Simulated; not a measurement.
# LaVO3: which magnetic order is lowest, part 2 of 3

Aim: find out whether LaVO3 carries moments, and which collinear order costs least.

Plane-wave spin-polarised DFT; first run at PBEsol with U = 3.2 eV on V d; each input names its own settings.

So far, largest site moment (μB): step 2 (order 1, typed as ferro ++++) 1.50; step 3 (run 2 (antiferro +−+−)) 1.46.

## (4) Start 3: antiferro +−−+

Level of this step: PBEsol with U = 3.2 eV on V d; plane-wave spin-polarised DFT, collinear, default PAW files, self-consistent single point.

The density is converged from the given moments; the state reached depends on that start.

To compare like with like, the orbital state of the lowest run so far is carried over.

Input file input.yaml:

```yaml
crystal:
  lattice:
    - [5.5581, 0.0, 0.0]
    - [0.0, 7.83421, 0.0]
    - [0.0, 0.0, 5.54862]
  atoms:
    - { symbol: La, position: [0.0318, 0.25, 0.9954] }
    - { symbol: La, position: [0.4682, 0.75, 0.4954] }
    - { symbol: La, position: [0.5318, 0.25, 0.5046] }
    - { symbol: La, position: [0.9682, 0.75, 0.0046] }
    - { symbol: V, position: [0.5, 0.0, 0.0], spin: 2.0 }
    - { symbol: V, position: [0.0, 0.0, 0.5], spin: -2.0 }
    - { symbol: V, position: [0.0, 0.5, 0.5], spin: -2.0 }
    - { symbol: V, position: [0.5, 0.5, 0.0], spin: 2.0 }
    - { symbol: O, position: [0.4876, 0.25, 0.0724] }
    - { symbol: O, position: [0.0124, 0.75, 0.5724] }
    - { symbol: O, position: [0.9876, 0.25, 0.4276] }
    - { symbol: O, position: [0.5124, 0.75, 0.9276] }
    - { symbol: O, position: [0.2848, 0.0392, 0.7168] }
    - { symbol: O, position: [0.2152, 0.9608, 0.2168] }
    - { symbol: O, position: [0.7848, 0.4608, 0.7832] }
    - { symbol: O, position: [0.7152, 0.5392, 0.2832] }
    - { symbol: O, position: [0.7152, 0.9608, 0.2832] }
    - { symbol: O, position: [0.7848, 0.0392, 0.7832] }
    - { symbol: O, position: [0.2152, 0.5392, 0.2168] }
    - { symbol: O, position: [0.2848, 0.4608, 0.7168] }
magnetization:
  spin_polarized: true
kpoints:
  mp_grid: { grid: [6, 4, 6] }
hamiltonian:
  xc: pbesol
  hubbard:
    occupation_matrices:
      a4_more:
        matrix:
          - [0.7737, 0.1072, -0.2778, -0.132, 0.0496]
          - [0.1072, 0.2831, -0.0872, -0.019, -0.0359]
          - [-0.2778, -0.0872, 0.349, 0.0699, 0.1823]
          - [-0.132, -0.019, 0.0699, 0.3081, -0.1702]
          - [0.0496, -0.0359, 0.1823, -0.1702, 0.8754]
      a4_less:
        matrix:
          - [0.1235, -0.0261, 0.0234, 0.0449, -0.0006]
          - [-0.0261, 0.2067, 0.0058, 0.0029, 0.0223]
          - [0.0234, 0.0058, 0.114, 0.0188, -0.0051]
          - [0.0449, 0.0029, 0.0188, 0.1847, 0.0056]
          - [-0.0006, 0.0223, -0.0051, 0.0056, 0.0971]
      a5_more:
        matrix:
          - [0.7737, -0.1072, 0.2778, -0.132, 0.0496]
          - [-0.1072, 0.2831, -0.0872, 0.019, 0.0359]
          - [0.2778, -0.0872, 0.349, -0.0699, -0.1823]
          - [-0.132, 0.019, -0.0699, 0.3081, -0.1702]
          - [0.0496, 0.0359, -0.1823, -0.1702, 0.8754]
      a5_less:
        matrix:
          - [0.1235, 0.0261, -0.0234, 0.0449, -0.0006]
          - [0.0261, 0.2067, 0.0058, -0.0029, -0.0223]
          - [-0.0234, 0.0058, 0.114, -0.0188, 0.0051]
          - [0.0449, -0.0029, -0.0188, 0.1847, 0.0056]
          - [-0.0006, -0.0223, 0.0051, 0.0056, 0.0971]
      a6_more:
        matrix:
          - [0.7737, -0.1072, -0.2778, -0.132, -0.0496]
          - [-0.1072, 0.2831, 0.0872, 0.019, -0.0359]
          - [-0.2778, 0.0872, 0.349, 0.0699, -0.1823]
          - [-0.132, 0.019, 0.0699, 0.3081, 0.1702]
          - [-0.0496, -0.0359, -0.1823, 0.1702, 0.8754]
      a6_less:
        matrix:
          - [0.1235, 0.0261, 0.0234, 0.0449, 0.0006]
          - [0.0261, 0.2067, -0.0058, -0.0029, 0.0223]
          - [0.0234, -0.0058, 0.114, 0.0188, 0.0051]
          - [0.0449, -0.0029, 0.0188, 0.1847, -0.0056]
          - [0.0006, 0.0223, 0.0051, -0.0056, 0.0971]
      a7_more:
        matrix:
          - [0.7737, 0.1072, 0.2778, -0.132, -0.0496]
          - [0.1072, 0.2831, 0.0872, -0.019, 0.0359]
          - [0.2778, 0.0872, 0.349, -0.0699, 0.1823]
          - [-0.132, -0.019, -0.0699, 0.3081, 0.1702]
          - [-0.0496, 0.0359, 0.1823, 0.1702, 0.8754]
      a7_less:
        matrix:
          - [0.1235, -0.0261, -0.0234, 0.0449, 0.0006]
          - [-0.0261, 0.2067, -0.0058, 0.0029, -0.0223]
          - [-0.0234, -0.0058, 0.114, -0.0188, -0.0051]
          - [0.0449, 0.0029, -0.0188, 0.1847, -0.0056]
          - [0.0006, -0.0223, -0.0051, -0.0056, 0.0971]
    sites:
      - { site: 4, l: d, u_eff: 3.2, starting_ns: [{ spin: up, occupation_matrix: a4_more }, { spin: down, occupation_matrix: a4_less }] }
      - { site: 5, l: d, u_eff: 3.2, starting_ns: [{ spin: up, occupation_matrix: a5_less }, { spin: down, occupation_matrix: a5_more }] }
      - { site: 6, l: d, u_eff: 3.2, starting_ns: [{ spin: up, occupation_matrix: a6_less }, { spin: down, occupation_matrix: a6_more }] }
      - { site: 7, l: d, u_eff: 3.2, starting_ns: [{ spin: up, occupation_matrix: a7_more }, { spin: down, occupation_matrix: a7_less }] }
scf:
  occupations: { method: fermi_dirac, width: 0.02 }
  lower_state_search: "off"
checkpoint:
  write: ground.run
  compress: false
  write_wavefunctions: false
  write_every: 100000
```

On the command line:

```
$ dft run input.yaml --threads 32 --pin off --max-ram 92160MiB --backend cuda --events-out ev --progress --plain --runs-dir out --max-vram 78GiB
```

Numbers of over 12 decimals in the logs are rounded to 6 here.

What it wrote:

```text
[...]
Crystal: 20 atoms, lattice volume = 241.605 Å³
Basis set: ecut = 420 eV, 4751 PW (Γ)
Bands: 108, of which v1, the nominal top of the filled ones, is band 84 counted from 1 (83 counted from 0)
Symmetry: 4 space group operations
[...]
k-points: 60 of 144
[...]
Starting moments: Σ|m| = 8 μB on 4 of 20 sites
[...]
SCF iter   1: F=—  HF=-42936.070499 eV  |F-HF|=—  |Δ(HF+E_count)|=         —  Δρ=4.21e-2 (↑4.21e-2 ↓4.21e-2)  dr2=7.66e0  dr2_m=1.24e0  M=-0.000 μB ∫|m|=8.090 μB  β_m=0.30  ethr=3.10e-3  ⟨swp⟩=4.0  Hψ=42553  notcnv=0
[...]
SCF iter   2: F=—  HF=-42935.811640 eV  |F-HF|=—  |Δ(HF+E_count)|=   2.59e-1  Δρ=2.67e-2 (↑2.67e-2 ↓2.67e-2)  dr2=2.25e0  dr2_m=6.95e-1  M=0.000 μB ∫|m|=8.053 μB  β_m=0.30  ethr=3.10e-3  ⟨swp⟩=3.0  Hψ=21005  notcnv=0  defer=1800
[...]
SCF 1 converged in 70 iterations: F = -42936.595601 eV  dr2 = 2.79e-8
[...]
SCF converged after 70 iterations
[...]
--- Band table (eV; the first three rows and the last of 120) ---
[...]
Occupation matrices written to <dir>
```

The job ended after 62 s (1 × NVIDIA GB200 with 32 threads of Arm Neoverse V2, shared host; peak memory 4.1 GiB).

Site moment by atom:

| atom | site moment (μB) |
| --- | --- |
| La1 | 0.00 |
| La2 | 0.00 |
| La3 | 0.00 |
| La4 | 0.00 |
| V5 | 1.47 |
| V6 | -1.47 |
| V7 | -1.47 |
| V8 | 1.47 |
| O9 | 0.00 |
| O10 | 0.00 |
| O11 | 0.00 |
| O12 | 0.00 |
| O13 | 0.00 |
| O14 | 0.00 |
| O15 | 0.00 |
| O16 | 0.00 |
| O17 | 0.00 |
| O18 | 0.00 |
| O19 | 0.00 |
| O20 | 0.00 |

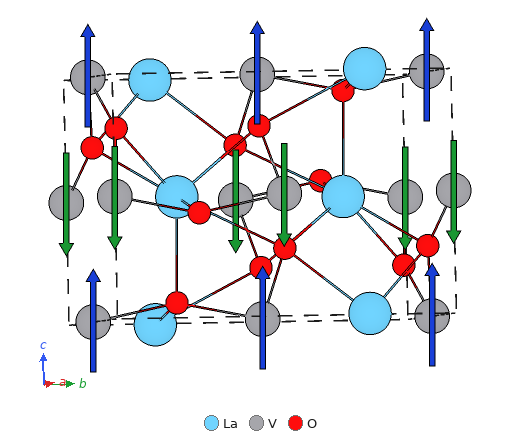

Site moment as arrows, the longest 1.47 μB. Up and down stand for the sign. Arrows give size and sign along the axis of quantisation, drawn up and down the page. The two directions have two colours. Some periodic images of atoms are drawn too.

The program warns that the typed orbital occupations were not kept in this run.

The run ends antiferromagnetic, with moments up to 1.47 μB, 2.02 meV an atom below the first run in free energy.

## (5) Run 4 (antiferro ++−−)

To compare like with like, the orbital state of the lowest run so far is carried over.

Changes to input.yaml since step 4:

```diff
@@ -11,5 +11,5 @@
     - { symbol: V, position: [0.5, 0.0, 0.0], spin: 2.0 }
-    - { symbol: V, position: [0.0, 0.0, 0.5], spin: -2.0 }
+    - { symbol: V, position: [0.0, 0.0, 0.5], spin: 2.0 }
     - { symbol: V, position: [0.0, 0.5, 0.5], spin: -2.0 }
-    - { symbol: V, position: [0.5, 0.5, 0.0], spin: 2.0 }
+    - { symbol: V, position: [0.5, 0.5, 0.0], spin: -2.0 }
     - { symbol: O, position: [0.4876, 0.25, 0.0724] }
@@ -92,5 +92,5 @@
       - { site: 4, l: d, u_eff: 3.2, starting_ns: [{ spin: up, occupation_matrix: a4_more }, { spin: down, occupation_matrix: a4_less }] }
-      - { site: 5, l: d, u_eff: 3.2, starting_ns: [{ spin: up, occupation_matrix: a5_less }, { spin: down, occupation_matrix: a5_more }] }
+      - { site: 5, l: d, u_eff: 3.2, starting_ns: [{ spin: up, occupation_matrix: a5_more }, { spin: down, occupation_matrix: a5_less }] }
       - { site: 6, l: d, u_eff: 3.2, starting_ns: [{ spin: up, occupation_matrix: a6_less }, { spin: down, occupation_matrix: a6_more }] }
-      - { site: 7, l: d, u_eff: 3.2, starting_ns: [{ spin: up, occupation_matrix: a7_more }, { spin: down, occupation_matrix: a7_less }] }
+      - { site: 7, l: d, u_eff: 3.2, starting_ns: [{ spin: up, occupation_matrix: a7_less }, { spin: down, occupation_matrix: a7_more }] }
 scf:
```

What it wrote:

```text
[...]
Crystal: 20 atoms, lattice volume = 241.605 Å³
Basis set: ecut = 420 eV, 4751 PW (Γ)
Bands: 108, of which v1, the nominal top of the filled ones, is band 84 counted from 1 (83 counted from 0)
Symmetry: 4 space group operations
[...]
k-points: 56 of 144
[...]
Starting moments: Σ|m| = 8 μB on 4 of 20 sites
[...]
Free energy (F): -42936.662136 eV
[...]
Internal energy: -42936.662136 eV  (E = F + TS)
E sigma→0 (E₀):  -42936.662136 eV
Fermi energy:    13.885127 eV
[...]
--- Specified on-site occupations, and those of the state reported ---
  electrons in the specified blocks: 13.2612 specified, 13.2715 found
[...]
Occupation matrices written to <dir>
[key lines of the parts left out:]
SCF converged after 29 iterations
Magnetization: 0.0000 μB (84.0000 up, 84.0000 down)
```

Run time: 13 s. Hardware: 1 × NVIDIA GB200 with 32 threads; peak memory 1.7 GiB; 3.4 min of CPU time.

The run ends antiferromagnetic, with moments up to 1.49 μB, 5.34 meV an atom below the first run in free energy.

## (6) Order 5, typed as antiferro q=(0,1/2,0) +−+−+−+−

Wavevectors q are in fractions of the reciprocal vectors of the first cell as typed.

The shells start from the occupation matrices of the lowest run so far, in the hope that the orders share one orbital state.

The cell is doubled to 40 atoms to hold this order.

Input file input.yaml:

```yaml
crystal:
  lattice:
    - [5.5581, 0.0, 0.0]
    - [0.0, 15.66842, 0.0]
    - [0.0, 0.0, 5.54862]
  atoms:
    - { symbol: La, position: [0.0318, 0.125, 0.9954] }
    - { symbol: La, position: [0.0318, 0.625, 0.9954] }
    - { symbol: La, position: [0.4682, 0.375, 0.4954] }
    - { symbol: La, position: [0.4682, 0.875, 0.4954] }
    - { symbol: La, position: [0.5318, 0.125, 0.5046] }
    - { symbol: La, position: [0.5318, 0.625, 0.5046] }
    - { symbol: La, position: [0.9682, 0.375, 0.0046] }
    - { symbol: La, position: [0.9682, 0.875, 0.0046] }
    - { symbol: V, position: [0.5, 0.0, 0.0], spin: 2.0 }
    - { symbol: V, position: [0.5, 0.5, 0.0], spin: -2.0 }
    - { symbol: V, position: [0.0, 0.0, 0.5], spin: 2.0 }
    - { symbol: V, position: [0.0, 0.5, 0.5], spin: -2.0 }
    - { symbol: V, position: [0.0, 0.25, 0.5], spin: 2.0 }
    - { symbol: V, position: [0.0, 0.75, 0.5], spin: -2.0 }
    - { symbol: V, position: [0.5, 0.25, 0.0], spin: 2.0 }
    - { symbol: V, position: [0.5, 0.75, 0.0], spin: -2.0 }
    - { symbol: O, position: [0.4876, 0.125, 0.0724] }
    - { symbol: O, position: [0.4876, 0.625, 0.0724] }
    - { symbol: O, position: [0.0124, 0.375, 0.5724] }
    - { symbol: O, position: [0.0124, 0.875, 0.5724] }
    - { symbol: O, position: [0.9876, 0.125, 0.4276] }
    - { symbol: O, position: [0.9876, 0.625, 0.4276] }
    - { symbol: O, position: [0.5124, 0.375, 0.9276] }
    - { symbol: O, position: [0.5124, 0.875, 0.9276] }
    - { symbol: O, position: [0.2848, 0.0196, 0.7168] }
    - { symbol: O, position: [0.2848, 0.5196, 0.7168] }
    - { symbol: O, position: [0.2152, 0.4804, 0.2168] }
    - { symbol: O, position: [0.2152, 0.9804, 0.2168] }
    - { symbol: O, position: [0.7848, 0.2304, 0.7832] }
    - { symbol: O, position: [0.7848, 0.7304, 0.7832] }
    - { symbol: O, position: [0.7152, 0.2696, 0.2832] }
    - { symbol: O, position: [0.7152, 0.7696, 0.2832] }
    - { symbol: O, position: [0.7152, 0.4804, 0.2832] }
    - { symbol: O, position: [0.7152, 0.9804, 0.2832] }
    - { symbol: O, position: [0.7848, 0.0196, 0.7832] }
    - { symbol: O, position: [0.7848, 0.5196, 0.7832] }
    - { symbol: O, position: [0.2152, 0.2696, 0.2168] }
    - { symbol: O, position: [0.2152, 0.7696, 0.2168] }
    - { symbol: O, position: [0.2848, 0.2304, 0.7168] }
    - { symbol: O, position: [0.2848, 0.7304, 0.7168] }
magnetization:
  spin_polarized: true
kpoints:
  mp_grid: { grid: [6, 2, 6] }
hamiltonian:
  xc: pbesol
  hubbard:
    occupation_matrices:
      a4_more:
        matrix:
          - [0.7317, 0.1164, -0.3202, -0.0782, -0.0058]
          - [0.1164, 0.2982, -0.0753, -0.0212, -0.0713]
          - [-0.3202, -0.0753, 0.3654, 0.0895, -0.0175]
          - [-0.0782, -0.0212, 0.0895, 0.2584, -0.0458]
          - [-0.0058, -0.0713, -0.0175, -0.0458, 0.9571]
      a4_less:
        matrix:
          - [0.1186, -0.0274, 0.023, 0.0464, -0.0005]
          - [-0.0274, 0.2034, -0.0006, 0.0115, 0.0258]
          - [0.023, -0.0006, 0.1094, 0.0216, 0.0005]
          - [0.0464, 0.0115, 0.0216, 0.1806, 0.0046]
          - [-0.0005, 0.0258, 0.0005, 0.0046, 0.095]
      a5_more:
        matrix:
          - [0.7317, -0.1164, 0.3202, -0.0782, -0.0058]
          - [-0.1164, 0.2982, -0.0753, 0.0212, 0.0713]
          - [0.3202, -0.0753, 0.3654, -0.0895, 0.0175]
          - [-0.0782, 0.0212, -0.0895, 0.2584, -0.0458]
          - [-0.0058, 0.0713, 0.0175, -0.0458, 0.9571]
      a5_less:
        matrix:
          - [0.1186, 0.0274, -0.023, 0.0464, -0.0005]
          - [0.0274, 0.2034, -0.0006, -0.0115, -0.0258]
          - [-0.023, -0.0006, 0.1094, -0.0216, -0.0005]
          - [0.0464, -0.0115, -0.0216, 0.1806, 0.0046]
          - [-0.0005, -0.0258, -0.0005, 0.0046, 0.095]
      a6_more:
        matrix:
          - [0.7317, -0.1164, -0.3202, -0.0782, 0.0058]
          - [-0.1164, 0.2982, 0.0753, 0.0212, -0.0713]
          - [-0.3202, 0.0753, 0.3654, 0.0895, 0.0175]
          - [-0.0782, 0.0212, 0.0895, 0.2584, 0.0458]
          - [0.0058, -0.0713, 0.0175, 0.0458, 0.9571]
      a6_less:
        matrix:
          - [0.1186, 0.0274, 0.023, 0.0464, 0.0005]
          - [0.0274, 0.2034, 0.0006, -0.0115, 0.0258]
          - [0.023, 0.0006, 0.1094, 0.0216, -0.0005]
          - [0.0464, -0.0115, 0.0216, 0.1806, -0.0046]
          - [0.0005, 0.0258, -0.0005, -0.0046, 0.095]
      a7_more:
        matrix:
          - [0.7317, 0.1164, 0.3202, -0.0782, 0.0058]
          - [0.1164, 0.2982, 0.0753, -0.0212, 0.0713]
          - [0.3202, 0.0753, 0.3654, -0.0895, -0.0175]
          - [-0.0782, -0.0212, -0.0895, 0.2584, 0.0458]
          - [0.0058, 0.0713, -0.0175, 0.0458, 0.9571]
      a7_less:
        matrix:
          - [0.1186, -0.0274, -0.023, 0.0464, 0.0005]
          - [-0.0274, 0.2034, 0.0006, 0.0115, -0.0258]
          - [-0.023, 0.0006, 0.1094, -0.0216, 0.0005]
          - [0.0464, 0.0115, -0.0216, 0.1806, -0.0046]
          - [0.0005, -0.0258, 0.0005, -0.0046, 0.095]
    sites:
      - { site: 8, l: d, u_eff: 3.2, starting_ns: [{ spin: up, occupation_matrix: a4_more }, { spin: down, occupation_matrix: a4_less }] }
      - { site: 9, l: d, u_eff: 3.2, starting_ns: [{ spin: up, occupation_matrix: a4_less }, { spin: down, occupation_matrix: a4_more }] }
      - { site: 10, l: d, u_eff: 3.2, starting_ns: [{ spin: up, occupation_matrix: a5_more }, { spin: down, occupation_matrix: a5_less }] }
      - { site: 11, l: d, u_eff: 3.2, starting_ns: [{ spin: up, occupation_matrix: a5_less }, { spin: down, occupation_matrix: a5_more }] }
      - { site: 12, l: d, u_eff: 3.2, starting_ns: [{ spin: up, occupation_matrix: a6_more }, { spin: down, occupation_matrix: a6_less }] }
      - { site: 13, l: d, u_eff: 3.2, starting_ns: [{ spin: up, occupation_matrix: a6_less }, { spin: down, occupation_matrix: a6_more }] }
      - { site: 14, l: d, u_eff: 3.2, starting_ns: [{ spin: up, occupation_matrix: a7_more }, { spin: down, occupation_matrix: a7_less }] }
      - { site: 15, l: d, u_eff: 3.2, starting_ns: [{ spin: up, occupation_matrix: a7_less }, { spin: down, occupation_matrix: a7_more }] }
scf:
  occupations: { method: fermi_dirac, width: 0.02 }
  lower_state_search: "off"
checkpoint:
  write: ground.run
  compress: false
  write_wavefunctions: false
  write_every: 100000
```

What it wrote:

```text
[...]
Crystal: 40 atoms, lattice volume = 483.211 Å³
Basis set: ecut = 420 eV, 9441 PW (Γ)
Bands: 216, of which v1, the nominal top of the filled ones, is band 168 counted from 1 (167 counted from 0)
Symmetry: 4 space group operations
[...]
k-points: 32 of 72 (time reversal used)
[...]
Free energy (F): -85873.217898 eV
[...]
Internal energy: -85873.217898 eV  (E = F + TS)
E sigma→0 (E₀):  -85873.217898 eV
Fermi energy:    13.945694 eV
[...]
--- Specified on-site occupations, and those of the state reported ---
  electrons in the specified blocks: 26.5424 specified, 26.5209 found
[...]
and 8 further, of a largest change up to 0.0042
Occupation matrices written to <dir>
[key lines of the parts left out:]
SCF converged after 22 iterations
Magnetization: 0.0000 μB (168.0000 up, 168.0000 down)
```

Wall time 7.4 s (1 × NVIDIA GB200 with 32 threads); peak memory 2.7 GiB.

The run ends antiferromagnetic, with moments up to 1.49 μB, 2.69 meV an atom below the first run in free energy.

(Continued in part 3 of 3.)

[Logs and program files are shortened in this print: banners, set-up blocks, solver, clock and traceback lines can be left out without a mark of their own.]

[Logs are printed without paths, hosts, clocks, repeated set-up lines and the standing remarks that a program may print on its own settings, such as how far it seeks lower states.]

[Hosts, paths, dates, database ids (printed as entryN), source tags and the programs' standing remarks are cut or masked in the printed files.]

[Where a cell is said to come from a database of computed structures, the database is the Materials Project.]
